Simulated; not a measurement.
Run report: CH$_{7}$Si$_{2}$ (charge +1), single-point calculation

The run: single-point calculation of CH$_{7}$Si$_{2}$, charge +1. Method and program: RKS B97/def2-TZVPP.

The geometry comes from this level: PBE0-D4/def2-TZVP.

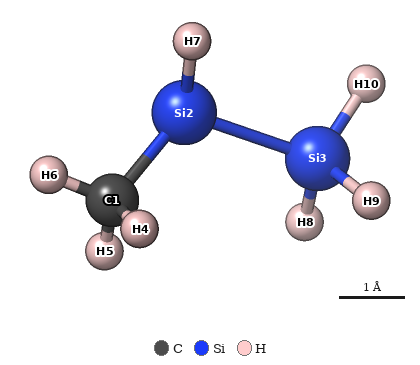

**Figure 1.** The structure (ball-and-stick view, seen at a tilt; atoms are numbered from 1 in the order of the input). Bond lengths as drawn: C–H 1.09 Å, C–Si 1.88 Å, H–Si 1.49 Å and Si–Si 2.33 Å.

The input
```yaml
crystal:
  periodic: [false, false, false]
  atoms:
    - {symbol: C, position_ang: [-1.416056, 0.627999, -0.848497]}
    - {symbol: Si, position_ang: [0.344764, -0.027984, -0.910070]}
    - {symbol: Si, position_ang: [1.168272, -0.829192, 1.113135]}
    - {symbol: H, position_ang: [-1.470730, 1.528196, -0.229088]}
    - {symbol: H, position_ang: [-2.093347, -0.117365, -0.427402]}
    - {symbol: H, position_ang: [-1.767501, 0.884249, -1.850132]}
    - {symbol: H, position_ang: [1.261307, 0.968065, -1.538956]}
    - {symbol: H, position_ang: [0.289117, -1.927558, 1.599915]}
    - {symbol: H, position_ang: [1.227606, 0.211747, 2.180791]}
    - {symbol: H, position_ang: [2.539666, -1.369260, 0.913106]}
basis:
  gaussian: {orbitals: def2-TZVPP}
total_charge: 1
hamiltonian: {xc: {name: B97}, pseudopotentials: {relativity: none}}
```

Hardware: 4 threads of AMD EPYC, 15 GiB of memory available, shared host.

Launch command:
```bash
dft run in.yaml --threads 4 --pin off --events-out ev --progress --plain --max-ram 10444MiB
```

Log
```
Functional definition: B97
  name "B97"
  cite "Becke, J. Chem. Phys. 107, 8554 (1997) doi:10.1063/1.475007"
  parameter cx = 0.1943
  parameter cx0 = 0.8094
  parameter cx1 = 0.5073
  parameter cx2 = 0.7481
  parameter css0 = 0.1737
  parameter css1 = 2.3487
  parameter css2 = -2.4868
  parameter cos0 = 0.9454
  parameter cos1 = 0.7471
  parameter cos2 = -4.5961
  exchange = spin_sum(e_x_unif_s*poly(b97_u_x, cx0, cx1, cx2)) + cx*exact_x
  correlation = spin_sum(e_c_pw_same_spin*poly(b97_u_same, css0, css1, css2))
      + integral(e_c_pw_opposite_spin*poly(b97_u_opposite, cos0, cos1, cos2))
1175 factors; their error is unknown
mean field evaluation 1: about -16885.5231 eV, gradient 6.7e1 eV
mean field evaluation 2: about -16867.5123 eV, gradient 9.3e1 eV
mean field evaluation 4: about -16895.9126 eV, gradient 4.2e0 eV
mean field evaluation 8: about -16895.9759 eV, gradient 2.9e-1 eV
mean field evaluation 16: about -16895.9760 eV, gradient 4.0e-5 eV
mean field -16895.97603750 eV, -620.9156668742 hartree, gradient 4.0e-5 eV, S^2 0.000000; 0 other end points of the search recorded, 0 dependent functions left out
reference -16895.97606758 eV, -620.9156679798 hartree; 20, 20 occupied and 193, 193 virtual orbitals, 1175 factors
Total energy: -16895.97606758 eV, -620.9156679798 hartree
```

Key numbers

- outcome: converged
- total energy: −16895.9761 eV
- SCF solution under orbital rotations: stable
- wall time: 1.1 s (CPU time 3.9 s)
- peak memory: 0.39 GiB
